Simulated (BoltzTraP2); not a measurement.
# Se: the thermopower peaks and the band gap

Selenium (Se) in the trigonal space group P3₂21, with a = 4.355 Å and c = 4.949 Å. Bands from the unnamed code with r²SCAN, interpolated and summed by BoltzTraP2 with a constant relaxation time.

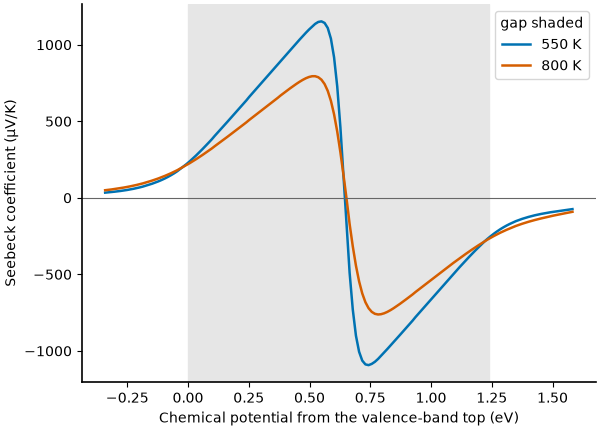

At 550 K S reaches 1153 µV/K on the hole side of the gap and −1093 µV/K on the electron side. It passes through zero at 0.65 eV, where the parts of holes and electrons cancel, close to the middle of the gap. The rule of Goldsmid and Sharp, E_g ≈ 2e|S|T at the largest |S|, gives 1.27 eV; the gap of these bands is 1.24 eV. r²SCAN tends to make gaps too small, and the peaks with them. The bands have no spin–orbit coupling, which in a crystal with Se shifts and splits the band edges somewhat.

Values given without a source come from calculations.

Wall times in the study that this comes from, which may hold more runs than are used here (r2SCAN, Se, 3 atoms), all on 2 threads of AMD EPYC 9R45 (Zen 5), shared host:

| program | run | k-mesh | cutoff | dense mesh | wall time |
| --- | --- | --- | --- | --- | --- |
| unnamed code | SCF | 9×9×6 | 500 eV | – | 4.1 s |
| unnamed code | SCF, dense-mesh levels and bands, from a saved state | 9×9×6 | 500 eV | 18×18×10 | 16 s |
| BoltzTraP2 | BoltzTraP2 interpolation and integration | – | – | 18×18×10 | 2.7 s |
